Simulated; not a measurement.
# Counting the atoms in a cell of MgRh

MgRh, cubic, space group Pm3̄m (No. 221); a = 3.047 Å. Cell and atoms were relaxed with LDA.

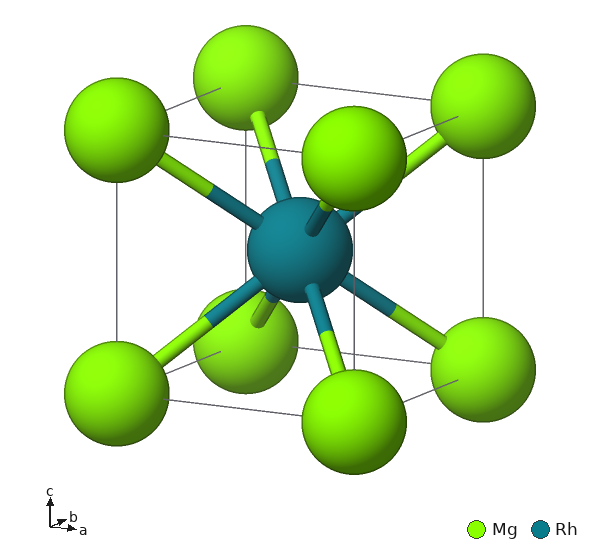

An atom on a face belongs half to this cell, one on an edge a quarter and one at a corner an eighth, since the neighbouring cells share it. That gives:

| element | place | drawn | share of each | atoms |
| --- | --- | --- | --- | --- |
| Mg | at a corner | 8 | 1/8 | 1 |
| Rh | inside | 1 | 1 | 1 |

So the cell holds 1 Mg and 1 Rh, which is one formula unit of MgRh.

Its volume is 28.29 Å³ and the atoms in it weigh 127.21 u, so the density is 127.21 × 1.6605 / 28.29 = 7.47 g/cm³.

The run says nothing on whether this crystal structure is the stable one.

Measured cost: 8.4 s on 1 thread of Arm Neoverse V2, shared host (cell relaxation, LDA, MgRh, 2 atoms, k-mesh 12×12×12, cutoff 420 eV).
